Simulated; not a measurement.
Read the following structure.

```
CELL_PARAMETERS angstrom
-2.73825 -4.74277 -0.03509
-5.54328 0.03855 -0.00414
-0.00998 -0.09185 -13.45191
ATOMIC_POSITIONS crystal
In 0.95896 0.00947 0.25294
In 0.98764 0.99487 0.75331
In 0.67439 0.65840 0.01416
In 0.68501 0.61680 0.50550
In 0.31475 0.33540 0.15620
In 0.35339 0.33087 0.61680
In 0.31467 0.33667 0.87428
In 0.30436 0.37538 0.36378
Sb 0.00000 0.00000 0.00000
Sb 0.95254 0.02936 0.49971
Sb 0.59217 0.70887 0.24821
Sb 0.63132 0.67567 0.76898
```

### Give a crystallographic description of this input.

Formula: In$_{2}$Sb. No point symmetry survives, so the space group is P1. Cell content 8 In, 4 Sb; Z = 4.

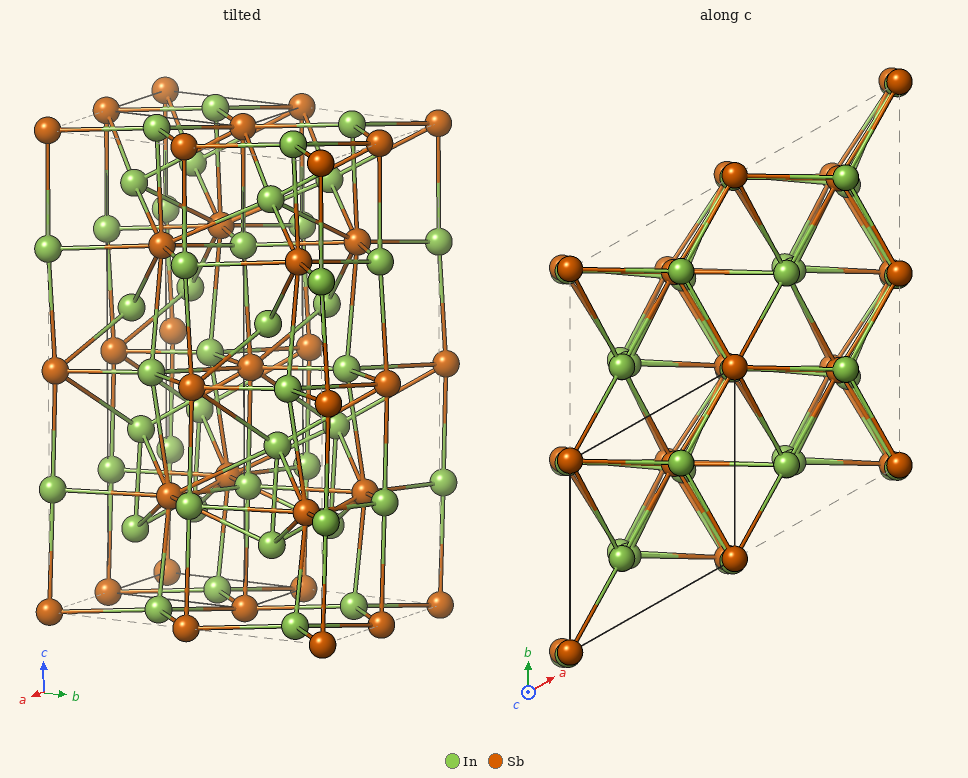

This ball-and-stick model is shown slightly off an axis and along the c axis. The solid box is one unit cell, and 2×2×1 cells are shown.

Its origin is a structure listed in the Materials Project. Earlier steps of the study may have refined or changed the cell and positions. It was set up as input for a calculation with the program.

Run time: the PBE cell relaxation behind this (12 atoms in its input) was stopped at its time limit after 9.6 min of wall time on one thread of Intel Xeon at 2.7 GHz, with a peak memory of 1.2 GiB. The host was shared, so the time is rough. The program was a development build.
